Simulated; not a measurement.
# C6H18InN3: a spread of methods and bases

How do the results and run time of C6H18InN3 respond when the settings are drawn wide?

Computed with an electronic-structure code, Gaussian basis. Level: the settings change from run to run.

## Step 1: The relaxed structure

The structure was relaxed beforehand with PBE0-D4 in a triple-zeta def2 set. In takes a core potential in def2 sets; no spin-orbit term is included.

SMILES `C[N](C)[In]([N](C)C)[N](C)C`, 28 atoms, charge 0, spin multiplicity 1.

Atoms are counted from 1 here; the program's logs count them from 0.

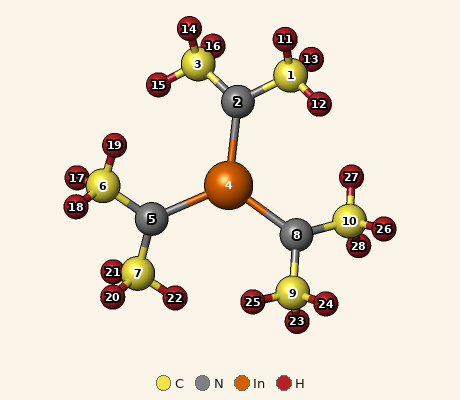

The geometry (carbon yellow, nitrogen grey, indium orange, hydrogen red); atoms are numbered from 1 in the order of the file.

## Step 2: rPW86-PBE/def2-TZVPP

This run has atoms shaken by 0.15 Å, rVV10 dispersion, high accuracy.

Input file in.yaml:

```yaml
crystal:
  periodic: [false, false, false]
  atoms:
    - {symbol: C, position_ang: [2.013970, -1.623231, 1.420544]}
    - {symbol: N, position_ang: [1.215545, -0.206207, 1.373140]}
    - {symbol: C, position_ang: [1.837812, 0.781764, 2.365219]}
    - {symbol: In, position_ang: [-0.082665, 0.092004, -0.055230]}
    - {symbol: N, position_ang: [-1.655137, 1.202015, 0.290563]}
    - {symbol: C, position_ang: [-2.025085, 1.978039, 1.513021]}
    - {symbol: C, position_ang: [-2.148666, 2.141567, -0.999907]}
    - {symbol: N, position_ang: [0.361341, -1.062639, -1.629042]}
    - {symbol: C, position_ang: [-1.023266, -1.329280, -2.545535]}
    - {symbol: C, position_ang: [1.525071, -1.577131, -2.085265]}
    - {symbol: H, position_ang: [2.373402, -2.110839, 2.311927]}
    - {symbol: H, position_ang: [1.624810, -2.242035, 0.564443]}
    - {symbol: H, position_ang: [3.098642, -1.250847, 1.415081]}
    - {symbol: H, position_ang: [1.873476, 0.170475, 3.575856]}
    - {symbol: H, position_ang: [1.090909, 1.141531, 2.699459]}
    - {symbol: H, position_ang: [2.650392, 0.912076, 2.012125]}
    - {symbol: H, position_ang: [-1.420493, 3.168565, 1.954480]}
    - {symbol: H, position_ang: [-2.881408, 1.757614, 1.763020]}
    - {symbol: H, position_ang: [-1.842465, 0.896096, 2.257899]}
    - {symbol: H, position_ang: [-3.130708, 1.910180, -0.702106]}
    - {symbol: H, position_ang: [-1.853266, 3.171059, -0.862602]}
    - {symbol: H, position_ang: [-2.299145, 1.398159, -1.864289]}
    - {symbol: H, position_ang: [-0.824941, -0.377522, -3.544072]}
    - {symbol: H, position_ang: [-1.329581, -2.238694, -2.617088]}
    - {symbol: H, position_ang: [-1.911661, -1.081880, -2.020114]}
    - {symbol: H, position_ang: [1.446455, -2.638774, -2.696645]}
    - {symbol: H, position_ang: [2.480005, -1.537114, -1.402244]}
    - {symbol: H, position_ang: [1.561336, -1.217266, -3.214274]}
basis:
  gaussian: {orbitals: def2-TZVPP}
hamiltonian: {xc: {name: rPW86-PBE}, dispersion: rvv10}
accuracy: high
```

Launch:

```sh
$ dft run in.yaml --threads 4 --pin off --events-out ev --progress --plain --max-ram 63488MiB --backend cuda --devices 0, --max-vram 37GiB
```

The log of the run:

```text
Functional definition: rPW86-PBE+rVV10
  name "rPW86-PBE+rVV10"
  cite "Murray, Lee & Langreth, J. Chem. Theory Comput. 5, 2754 (2009) doi:10.1021/ct900365q"
  cite "Perdew, Burke & Ernzerhof, Phys. Rev. Lett. 77, 3865 (1996) doi:10.1103/PhysRevLett.77.3865"
  cite "Vydrov & Van Voorhis, J. Chem. Phys. 133, 244103 (2010) doi:10.1063/1.3521275"
  cite "Sabatini, Gorni & de Gironcoli, Phys. Rev. B 87, 041108(R) (2013) doi:10.1103/PhysRevB.87.041108"
  parent "pbe"
  exchange = rpw86_x
  correlation = pbe_c + rvv10(6.3, 0.0093)
11035 factors; integrals over basis functions are off by at most 5.4e-7 eV
mean field evaluation 1: about -16121.3711 eV, gradient 1.5e2 eV
mean field evaluation 2: about -15892.7962 eV, gradient 3.0e2 eV
mean field evaluation 4: about -16167.9385 eV, gradient 3.8e1 eV
mean field evaluation 8: about -16170.9707 eV, gradient 7.8e-1 eV
mean field evaluation 16: about -16170.9803 eV, gradient 5.0e-3 eV
mean field -16170.98029167 eV, -594.2725646346 hartree, gradient 1.9e-8 eV, S^2 0.000000; 0 other end points of the search recorded, 0 dependent functions left out
reference -16170.98031572 eV, -594.2725655185 hartree; 48, 48 occupied and 533, 533 virtual orbitals, 11035 factors
Total energy: -16170.98031572 eV, -594.2725655185 hartree
```

It took 16 s on 1 × H100 (card shared with other runs) with 4 threads of AMD EPYC 7R13, shared host; peak host memory 3.2 GiB.

## Step 3: revPBE/def2-SVP

Options: unrestricted orbitals, D4 dispersion.

Input file in.yaml:

```yaml
crystal:
  periodic: [false, false, false]
  atoms:
    - {symbol: C, position_ang: [2.159244, -1.528079, 1.503294]}
    - {symbol: N, position_ang: [1.285530, -0.386431, 1.507809]}
    - {symbol: C, position_ang: [1.673894, 0.603567, 2.475199]}
    - {symbol: In, position_ang: [-0.007340, -0.007922, 0.004394]}
    - {symbol: N, position_ang: [-1.559535, 1.245677, 0.311793]}
    - {symbol: C, position_ang: [-1.876778, 1.773967, 1.610645]}
    - {symbol: C, position_ang: [-2.207868, 1.964523, -0.751067]}
    - {symbol: N, position_ang: [0.054755, -1.130399, -1.672207]}
    - {symbol: C, position_ang: [-1.042743, -1.193339, -2.598686]}
    - {symbol: C, position_ang: [1.278184, -1.640702, -2.228523]}
    - {symbol: H, position_ang: [2.191124, -2.001820, 2.497158]}
    - {symbol: H, position_ang: [1.815260, -2.286953, 0.796566]}
    - {symbol: H, position_ang: [3.200023, -1.271851, 1.241057]}
    - {symbol: H, position_ang: [1.660152, 0.189548, 3.495997]}
    - {symbol: H, position_ang: [0.996811, 1.460848, 2.461501]}
    - {symbol: H, position_ang: [2.693387, 0.987710, 2.302442]}
    - {symbol: H, position_ang: [-1.551706, 2.820413, 1.740485]}
    - {symbol: H, position_ang: [-2.963950, 1.756567, 1.786227]}
    - {symbol: H, position_ang: [-1.413858, 1.181049, 2.402990]}
    - {symbol: H, position_ang: [-3.303927, 1.921449, -0.649606]}
    - {symbol: H, position_ang: [-1.932789, 3.032540, -0.769925]}
    - {symbol: H, position_ang: [-1.953774, 1.546068, -1.727725]}
    - {symbol: H, position_ang: [-0.873201, -0.590479, -3.507215]}
    - {symbol: H, position_ang: [-1.214778, -2.228426, -2.933641]}
    - {symbol: H, position_ang: [-1.970482, -0.846523, -2.137509]}
    - {symbol: H, position_ang: [1.171949, -2.697207, -2.521990]}
    - {symbol: H, position_ang: [2.097756, -1.582702, -1.508461]}
    - {symbol: H, position_ang: [1.594649, -1.091083, -3.131023]}
basis:
  gaussian: {orbitals: def2-SVP}
magnetization: {spin_polarized: true, initial_magnetization: 0}
hamiltonian: {xc: {name: revPBE}, dispersion: d4}
output: {forces: true}
```

Launch:

```sh
$ dft run in.yaml --threads 4 --pin off --events-out ev --progress --plain --max-ram 63488MiB --backend cpu
```

The log of the run, cut to the lines that bear on the results:

```text
Functional definition: revPBE
  name "revPBE"
  cite "Zhang & Yang, Phys. Rev. Lett. 80, 890 (1998) doi:10.1103/PhysRevLett.80.890"
  cite "Perdew, Burke & Ernzerhof, Phys. Rev. Lett. 77, 3865 (1996) doi:10.1103/PhysRevLett.77.3865"
[...]
2824 factors; their error is unknown
[...]
mean field -16148.03586416 eV, -593.4293724760 hartree, gradient 3.2e-5 eV, S^2 0.000000; 0 other end points of the search recorded, 0 dependent functions left out
[...]
reference -16148.03592879 eV, -593.4293748512 hartree; 48, 48 occupied and 194, 194 virtual orbitals, 2824 factors
Total energy: -16150.14484037 eV, -593.5068759221 hartree
Atom 0 at     2.159244    -1.528079     1.503294 Å, force    -0.167121     0.124299    -0.074370 eV/Å
Atom 1 at     1.285530    -0.386431     1.507809 Å, force     0.108089    -0.117811     0.303341 eV/Å
[...]
Atom 18 at    -1.413858     1.181049     2.402990 Å, force     0.224699    -0.282884     0.418621 eV/Å
Atom 19 at    -3.303927     1.921449    -0.649606 Å, force    -0.572195     0.010775     0.021166 eV/Å
Atom 20 at    -1.932789     3.032540    -0.769925 Å, force     0.105462     0.572636    -0.043078 eV/Å
Atom 21 at    -1.953774     1.546068    -1.727725 Å, force     0.113741    -0.192925    -0.504121 eV/Å
Atom 22 at    -0.873201    -0.590479    -3.507215 Å, force     0.045433     0.290982    -0.495780 eV/Å
Atom 23 at    -1.214778    -2.228426    -2.933641 Å, force    -0.116517    -0.521439    -0.206360 eV/Å
Atom 24 at    -1.970482    -0.846523    -2.137509 Å, force    -0.481467     0.172173     0.209821 eV/Å
Atom 25 at     1.171949    -2.697207    -2.521990 Å, force    -0.015779    -0.544100    -0.175116 eV/Å
Atom 26 at     2.097756    -1.582702    -1.508461 Å, force     0.429399     0.018826     0.344962 eV/Å
Atom 27 at     1.594649    -1.091083    -3.131023 Å, force     0.201520     0.251157    -0.485456 eV/Å
Dipole moment:     0.057426     0.072128    -0.038980 e Å
```

Wall time 7 s (4 threads of AMD EPYC 7R13, shared host); peak memory 0.56 GiB.

Largest force 0.584 eV/Å, dipole 0.48 D, ⟨S²⟩ 0.000.

## Step 4: B97M-V/def2-SVPD

Set apart from the defaults: finite nuclei, a point charge of 0.50 e beside it.

Changes to in.yaml since step 3:

```diff
@@ -32,5 +32,4 @@
 basis:
-  gaussian: {orbitals: def2-SVP}
-magnetization: {spin_polarized: true, initial_magnetization: 0}
-hamiltonian: {xc: {name: revPBE}, dispersion: d4}
+  gaussian: {orbitals: def2-SVPD, nuclear_model: gaussian, point_charges: [{charge: 0.50, position_ang: [6.021, -0.605, -0.291]}]}
+hamiltonian: {xc: {name: B97M-V}}
 output: {forces: true}
```

Launch:

```sh
$ dft run in.yaml --threads 4 --pin off --events-out ev --progress --plain --max-ram 63488MiB --backend cuda --devices 0, --max-vram 37GiB
```

The log of the run, cut to the lines that bear on the results:

```text
Functional definition: B97M-V
  name "B97M-V"
  cite "Mardirossian & Head-Gordon, J. Chem. Phys. 142, 074111 (2015) doi:10.1063/1.4907719"
  cite "Becke, J. Chem. Phys. 107, 8554 (1997) doi:10.1063/1.475007"
  cite "Vydrov & Van Voorhis, J. Chem. Phys. 133, 244103 (2010) doi:10.1063/1.3521275"
  # Of w^i u^j: cxij and so on, Table III.
[...]
  gx(w, u) = cx00 + cx01*u + cx02*u^2 + (cx10 + cx11*u)*w
  gss(w, u) = css00 + css02*u^2 + css10*w + (css32*w^3 + css42*w^4)*u^2
  gos(w, u) = cos00 + cos01*u + cos03*u^3 + cos10*w + cos32*w^3*u^2
[...]
      + integral(e_c_pw_mod_opposite_spin*gos(b97_w_opposite, b97_u_opposite)) + vv10(b, c)
3044 factors; their error is unknown
[...]
mean field -16149.99933281 eV, -593.5015286179 hartree, gradient 4.4e-5 eV, S^2 0.000000; 0 other end points of the search recorded, 0 dependent functions left out
[...]
Atom 18 at    -1.413858     1.181049     2.402990 Å, force     0.026545    -0.039420     0.075642 eV/Å
Atom 19 at    -3.303927     1.921449    -0.649606 Å, force    -0.067160    -0.000400     0.007683 eV/Å
Atom 20 at    -1.932789     3.032540    -0.769925 Å, force     0.014222     0.080194    -0.008075 eV/Å
Atom 21 at    -1.953774     1.546068    -1.727725 Å, force     0.018778    -0.021151    -0.080446 eV/Å
Atom 22 at    -0.873201    -0.590479    -3.507215 Å, force     0.009960     0.044236    -0.068000 eV/Å
Atom 23 at    -1.214778    -2.228426    -2.933641 Å, force    -0.024752    -0.062767    -0.023775 eV/Å
Atom 24 at    -1.970482    -0.846523    -2.137509 Å, force    -0.057943     0.022859     0.021687 eV/Å
Atom 25 at     1.171949    -2.697207    -2.521990 Å, force     0.016153    -0.085454    -0.037727 eV/Å
Atom 26 at     2.097756    -1.582702    -1.508461 Å, force     0.093648     0.005624     0.101723 eV/Å
Atom 27 at     1.594649    -1.091083    -3.131023 Å, force     0.047534     0.041239    -0.103777 eV/Å
Dipole moment:    -0.228965     0.121182    -0.038047 e Å
```

Wall time 6.5 s (1 × H100 (card shared with other runs) with 4 threads of AMD EPYC 7R13, shared host); peak host memory 1.1 GiB.

Largest force 0.680 eV/Å, dipole 1.26 D.

## Step 5: B2GP-PLYP/def2-TZVPD

Set apart from the defaults: charge +1, multiplicity 2.

Changes to in.yaml since step 4:

```diff
@@ -32,4 +32,6 @@
 basis:
-  gaussian: {orbitals: def2-SVPD, nuclear_model: gaussian, point_charges: [{charge: 0.50, position_ang: [6.021, -0.605, -0.291]}]}
-hamiltonian: {xc: {name: B97M-V}}
+  gaussian: {orbitals: def2-TZVPD}
+total_charge: 1
+magnetization: {spin_polarized: true, initial_magnetization: 1}
+hamiltonian: {xc: {name: B2GP-PLYP}}
 output: {forces: true}
```

The command is unchanged.

The log of the run, cut to the lines that bear on the results:

```text
Functional definition: B2GP-PLYP
  name "B2GP-PLYP"
  cite "Karton, Tarnopolsky, Lamère, Schatz & Martin, J. Phys. Chem. A 112, 12868 (2008) doi:10.1021/jp801805p"
  cite "Becke, Phys. Rev. A 38, 3098 (1988) doi:10.1103/PhysRevA.38.3098"
  cite "Lee, Yang & Parr, Phys. Rev. B 37, 785 (1988) doi:10.1103/PhysRevB.37.785"
[...]
4018 factors; integrals over basis functions are off by at most 7.8e-4 eV
[...]
mean field -16114.21149245 eV, -592.1863497428 hartree, gradient 8.6e-6 eV, S^2 0.763823; 2 other end points of the search recorded, 0 dependent functions left out
13 core orbitals not correlated: weight in the atoms' cores, before any rotation towards them, 1.000 or more for the frozen orbitals, at most 0.000 for the correlated occupied ones
reference -16114.21169946 eV, -592.1863573500 hartree; 35, 34 occupied and 503, 504 virtual orbitals, 4018 factors
[...]
Atom 18 at    -1.413858     1.181049     2.402990 Å, force    -0.075764     0.068389    -0.094325 eV/Å
Atom 19 at    -3.303927     1.921449    -0.649606 Å, force     0.220636    -0.028970     0.047779 eV/Å
Atom 20 at    -1.932789     3.032540    -0.769925 Å, force    -0.009047    -0.248359     0.026199 eV/Å
Atom 21 at    -1.953774     1.546068    -1.727725 Å, force    -0.035125     0.080039     0.059444 eV/Å
Atom 22 at    -0.873201    -0.590479    -3.507215 Å, force     0.271528    -0.145249     0.296668 eV/Å
Atom 23 at    -1.214778    -2.228426    -2.933641 Å, force     0.250313     0.189100     0.081284 eV/Å
Atom 24 at    -1.970482    -0.846523    -2.137509 Å, force     0.213243    -0.014995    -0.011247 eV/Å
Atom 25 at     1.171949    -2.697207    -2.521990 Å, force    -0.197092     0.271930     0.019482 eV/Å
Atom 26 at     2.097756    -1.582702    -1.508461 Å, force    -0.202226     0.044057    -0.067956 eV/Å
Atom 27 at     1.594649    -1.091083    -3.131023 Å, force    -0.370835    -0.026138     0.187160 eV/Å
Dipole moment:     0.114508    -0.543520    -1.101559 e Å
```

It took 21 s on 1 × H100 (card shared with other runs) with 4 threads of AMD EPYC 7R13, shared host; peak host memory 7.3 GiB.

Largest force 3.009 eV/Å, ⟨S²⟩ 0.764.

## Step 6: r2SCAN50/def2-TZVP

This run has charge +1, multiplicity 2, restricted open-shell orbitals, atoms shaken by 0.03 Å.

Input file in.yaml:

```yaml
crystal:
  periodic: [false, false, false]
  atoms:
    - {symbol: C, position_ang: [2.143299, -1.510355, 1.490778]}
    - {symbol: N, position_ang: [1.292840, -0.405996, 1.481837]}
    - {symbol: C, position_ang: [1.663902, 0.635348, 2.459247]}
    - {symbol: In, position_ang: [0.013887, -0.012942, 0.023247]}
    - {symbol: N, position_ang: [-1.558621, 1.220954, 0.271930]}
    - {symbol: C, position_ang: [-1.887821, 1.747418, 1.607798]}
    - {symbol: C, position_ang: [-2.179566, 1.946522, -0.783806]}
    - {symbol: N, position_ang: [0.075577, -1.201679, -1.622651]}
    - {symbol: C, position_ang: [-1.032070, -1.171754, -2.549109]}
    - {symbol: C, position_ang: [1.253016, -1.685404, -2.222874]}
    - {symbol: H, position_ang: [2.229327, -2.013750, 2.432201]}
    - {symbol: H, position_ang: [1.843091, -2.224814, 0.756344]}
    - {symbol: H, position_ang: [3.198094, -1.275504, 1.199234]}
    - {symbol: H, position_ang: [1.670082, 0.150598, 3.578181]}
    - {symbol: H, position_ang: [0.970445, 1.470879, 2.423314]}
    - {symbol: H, position_ang: [2.703784, 0.998979, 2.322298]}
    - {symbol: H, position_ang: [-1.571400, 2.807639, 1.740694]}
    - {symbol: H, position_ang: [-3.003821, 1.828498, 1.742727]}
    - {symbol: H, position_ang: [-1.420905, 1.191291, 2.448163]}
    - {symbol: H, position_ang: [-3.342530, 1.904722, -0.619407]}
    - {symbol: H, position_ang: [-1.944881, 2.988918, -0.774413]}
    - {symbol: H, position_ang: [-2.028439, 1.537357, -1.730335]}
    - {symbol: H, position_ang: [-0.909108, -0.618478, -3.465004]}
    - {symbol: H, position_ang: [-1.190661, -2.257608, -2.893977]}
    - {symbol: H, position_ang: [-1.950300, -0.819668, -2.184943]}
    - {symbol: H, position_ang: [1.191788, -2.727347, -2.485996]}
    - {symbol: H, position_ang: [2.096890, -1.592020, -1.503480]}
    - {symbol: H, position_ang: [1.570211, -1.062410, -3.090352]}
basis:
  gaussian: {orbitals: def2-TZVP}
total_charge: 1
magnetization: {spin_polarized: false, initial_magnetization: 1}
hamiltonian: {xc: {name: r2SCAN50}}
output: {forces: true}
```

Launched as before.

The log of the run, cut to the lines that bear on the results:

```text
Functional definition: r2SCAN50
  name "r2SCAN50"
  cite "Bursch, Neugebauer, Ehlert & Grimme, J. Chem. Phys. 156, 134105 (2022) doi:10.1063/5.0086040"
  cite "Furness, Kaplan, Ning, Perdew & Sun, J. Phys. Chem. Lett. 11, 8208 (2020) doi:10.1021/acs.jpclett.0c02405"
  cite "Furness, Kaplan, Ning, Perdew & Sun, J. Phys. Chem. Lett. 11, 9248 (2020) doi:10.1021/acs.jpclett.0c03077"
  parent r2scan
[...]
3150 factors; their error is unknown
[...]
mean field -16145.90169679 eV, -593.3509432717 hartree, gradient 1.2e-5 eV, S^2 0.750000; 6 other end points of the search recorded, 0 dependent functions left out
[...]
reference -16145.90171088 eV, -593.3509437896 hartree; 48, 47 occupied and 389, 390 virtual orbitals, 3150 factors
Total energy: -16145.90171088 eV, -593.3509437896 hartree
Atom 0 at     2.143299    -1.510355     1.490778 Å, force     2.125617    -0.390443    -0.956807 eV/Å
[...]
Atom 18 at    -1.420905     1.191291     2.448163 Å, force    -0.581367     0.141036    -0.906601 eV/Å
Atom 19 at    -3.342530     1.904722    -0.619407 Å, force     2.074347     0.123398    -0.365901 eV/Å
Atom 20 at    -1.944881     2.988918    -0.774413 Å, force     0.352174     0.631669    -0.151029 eV/Å
Atom 21 at    -2.028439     1.537357    -1.730335 Å, force     0.521007    -0.574009    -1.406916 eV/Å
Atom 22 at    -0.909108    -0.618478    -3.465004 Å, force     1.008014     0.238597    -0.176091 eV/Å
Atom 23 at    -1.190661    -2.257608    -2.893977 Å, force     0.166556     1.635926     0.506382 eV/Å
Atom 24 at    -1.950300    -0.819668    -2.184943 Å, force    -0.873833     0.302822     1.232448 eV/Å
Atom 25 at     1.191788    -2.727347    -2.485996 Å, force    -0.314199    -0.206366    -0.360582 eV/Å
Atom 26 at     2.096890    -1.592020    -1.503480 Å, force    -0.709345    -0.208089    -0.547707 eV/Å
Atom 27 at     1.570211    -1.062410    -3.090352 Å, force    -0.677161    -0.627474     0.412548 eV/Å
Dipole moment:     0.151920    -0.561013    -1.188342 e Å
```

Run time: 10 s. Hardware: 1 × H100 (card shared with other runs) with 4 threads of AMD EPYC 7R13, shared host; peak host memory 1.4 GiB.

Largest force 3.884 eV/Å.

## Step 7: CAM-B3LYP/def2-TZVP

Options: charge +1, multiplicity 2, restricted open-shell orbitals, atoms shaken by 0.15 Å, D4 dispersion.

Input file in.yaml:

```yaml
crystal:
  periodic: [false, false, false]
  atoms:
    - {symbol: C, position_ang: [2.268605, -1.346089, 1.339029]}
    - {symbol: N, position_ang: [1.277682, -0.645805, 1.207919]}
    - {symbol: C, position_ang: [1.422741, 0.580156, 2.400219]}
    - {symbol: In, position_ang: [0.138658, -0.011220, -0.116226]}
    - {symbol: N, position_ang: [-1.395802, 1.436530, 0.019060]}
    - {symbol: C, position_ang: [-2.001718, 1.865573, 1.741442]}
    - {symbol: C, position_ang: [-2.304909, 1.844400, -0.640494]}
    - {symbol: N, position_ang: [-0.051792, -1.321235, -1.762874]}
    - {symbol: C, position_ang: [-1.074486, -1.439613, -2.720993]}
    - {symbol: C, position_ang: [1.398039, -1.689010, -2.094856]}
    - {symbol: H, position_ang: [2.160539, -2.211721, 2.332530]}
    - {symbol: H, position_ang: [1.713590, -2.331085, 1.078780]}
    - {symbol: H, position_ang: [3.340801, -1.301063, 1.261386]}
    - {symbol: H, position_ang: [1.544467, 0.083799, 3.271981]}
    - {symbol: H, position_ang: [0.914429, 1.465232, 2.492843]}
    - {symbol: H, position_ang: [2.747537, 0.796020, 2.226192]}
    - {symbol: H, position_ang: [-1.731261, 3.089599, 1.824639]}
    - {symbol: H, position_ang: [-2.947801, 1.902412, 1.623089]}
    - {symbol: H, position_ang: [-1.378368, 1.251848, 2.221113]}
    - {symbol: H, position_ang: [-3.360650, 2.214971, -0.572108]}
    - {symbol: H, position_ang: [-2.010108, 3.266484, -0.822254]}
    - {symbol: H, position_ang: [-2.092639, 1.794198, -1.626670]}
    - {symbol: H, position_ang: [-0.777620, -0.740466, -3.681926]}
    - {symbol: H, position_ang: [-1.211335, -2.279505, -3.209029]}
    - {symbol: H, position_ang: [-1.811173, -0.990456, -2.049119]}
    - {symbol: H, position_ang: [0.934618, -2.687965, -2.568964]}
    - {symbol: H, position_ang: [1.876534, -1.458866, -1.395738]}
    - {symbol: H, position_ang: [1.806104, -1.095466, -3.061878]}
basis:
  gaussian: {orbitals: def2-TZVP}
total_charge: 1
magnetization: {spin_polarized: false, initial_magnetization: 1}
hamiltonian: {xc: {name: CAM-B3LYP}, dispersion: d4}
output: {forces: true}
```

Launched as before.

The log of the run, cut to the lines that bear on the results:

```text
Functional definition: CAM-B3LYP
  name "CAM-B3LYP"
  cite "Yanai, Tew & Handy, Chem. Phys. Lett. 393, 51 (2004) doi:10.1016/j.cplett.2004.06.011"
  cite "Iikura, Tsuneda, Yanai & Hirao, J. Chem. Phys. 115, 3540 (2001) doi:10.1063/1.1383587"
  cite "Becke, Phys. Rev. A 38, 3098 (1988) doi:10.1103/PhysRevA.38.3098"
  cite "Lee, Yang & Parr, Phys. Rev. B 37, 785 (1988) doi:10.1103/PhysRevB.37.785"
  cite "Vosko, Wilk & Nusair, Can. J. Phys. 58, 1200 (1980) doi:10.1139/p80-159"
[...]
  # Exact exchange under (alpha + beta erf(omega r))/r, Becke's under what is left of 1/r.
[...]
2802 factors; their error is unknown
846 factors; integrals over basis functions are off by at most 1.4e-5 eV
[...]
mean field -16134.41769994 eV, -592.9289141717 hartree, gradient 2.4e-5 eV, S^2 0.750000; 4 other end points of the search recorded, 0 dependent functions left out
[...]
Atom 18 at    -1.378368     1.251848     2.221113 Å, force     1.332390    -2.213855     2.777784 eV/Å
Atom 19 at    -3.360650     2.214971    -0.572108 Å, force     0.447841    -0.943964     1.436120 eV/Å
Atom 20 at    -2.010108     3.266484    -0.822254 Å, force    -0.158597    -0.691533     0.270257 eV/Å
Atom 21 at    -2.092639     1.794198    -1.626670 Å, force     0.023781    -0.987950    -4.009405 eV/Å
Atom 22 at    -0.777620    -0.740466    -3.681926 Å, force    -1.188498    -0.903984     1.951102 eV/Å
Atom 23 at    -1.211335    -2.279505    -3.209029 Å, force    -0.976601    -4.983763    -1.363286 eV/Å
Atom 24 at    -1.811173    -0.990456    -2.049119 Å, force    -1.527657    -0.580144    -1.724244 eV/Å
Atom 25 at     0.934618    -2.687965    -2.568964 Å, force     3.303416     0.892146     1.484122 eV/Å
Atom 26 at     1.876534    -1.458866    -1.395738 Å, force     7.943036     1.694609    10.670206 eV/Å
Atom 27 at     1.806104    -1.095466    -3.061878 Å, force    -0.871638    -1.044384     2.048825 eV/Å
Dipole moment:    -1.013606     1.250219     0.341169 e Å
```

Wall time 16 s (1 × H100 (card shared with other runs) with 4 threads of AMD EPYC 7R13, shared host); peak host memory 1.3 GiB.

Largest force 19.245 eV/Å.

[end of part 1 of 2]
